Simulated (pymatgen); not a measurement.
# What a change of the lattice constants does to the lines of KMo₃S₃

KMo₃S₃, hexagonal, space group P6₃/m (No. 176), with a = 8.859 Å and c = 4.423 Å (computed by DFT). Kinematic patterns for Mo Kα₁ radiation (0.7093 Å), computed for this cell and for copies with all axes scaled by −1.0 % and +0.5 %.

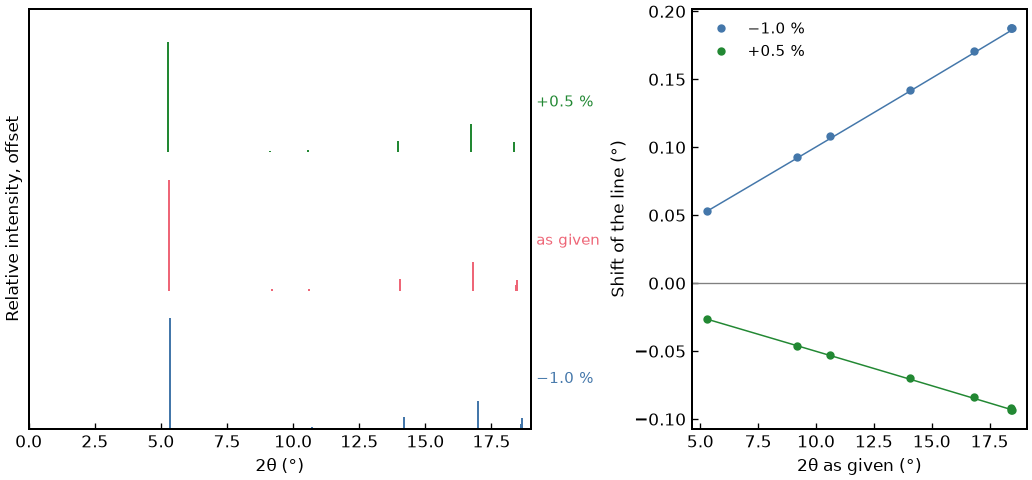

When every axis shrinks by 1.0 %, (100) at 5.30° moves by 0.05° and (002) at 18.46° by 0.19°. Differentiating Bragg's law gives Δ(2θ) = −2 tan θ · Δd/d (the curves on the right), so the same strain shifts lines at high angles most. That's why lattice constants are best taken from them. Whether KMo₃S₃ takes this structure at room conditions isn't tested here.

Measured cost of the runs behind these results (pymatgen, X-ray powder pattern, KMo3S3): 3 runs, 1.4 s each, on 1 thread of Arm Neoverse V1, shared host.
